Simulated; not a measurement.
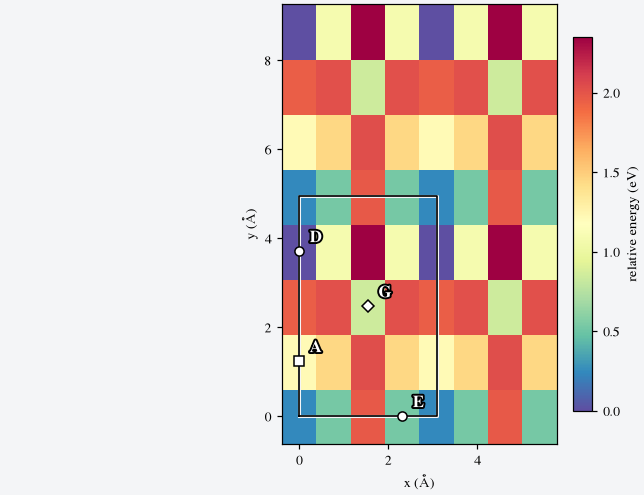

C on an AlN(100) slab cut from the P6_3mc phase, its upper half relaxed before the scan (8 atoms of substrate and one adsorbate in a 1 × 1 cell). C is moved over the surface cell; relaxed at each place: the height of the adsorbate's atoms; substrate rigid; the origin of the map has the adsorbate above N8. Places are given modulo a cell vector. The map is drawn in real space over the plane of the surface. The scan uses a 4 × 4 grid; 12 points were computed and 4 follow by symmetry. All energies are given in eV relative to the lowest grid point. Energies and slopes of some neighbouring points disagree (a jump in structure or state, or too coarse a mesh). The relaxed height changes by up to 0.9 Å between neighbouring points. The magnetic moment jumps between some neighbouring points. With one adsorbate in each 1 × 1 cell, its nearest image is 3.1 Å away, so neighbouring adsorbates interact. Theory: DFT LDA, scalar-relativistic, plane waves, PAW. Settings: cutoff 420 eV, k-mesh 9×6×1, gaussian smearing 0.05 eV, spin-polarised.

Drawn: one coloured cell a grid point, the outline of one cell of the 2 × 2 shown, lettered points.

### Rank the lettered points by energy, lowest first.

D (0.00 eV), E (0.53 eV), G (0.84 eV), A (1.22 eV).

PAW datasets: the set soft_1.

Time and hardware: the run behind this (9 atoms in its input) took 39 min of wall time on 2 threads of Intel Xeon Platinum 8259CL (Skylake/Cascade Lake). Command: `dft run input.yaml --threads 2 --pin off --max-ram 6144MiB --backend cpu --events-out ev --progress --plain --runs-dir out`. The host was shared with other jobs. The program was a development build.
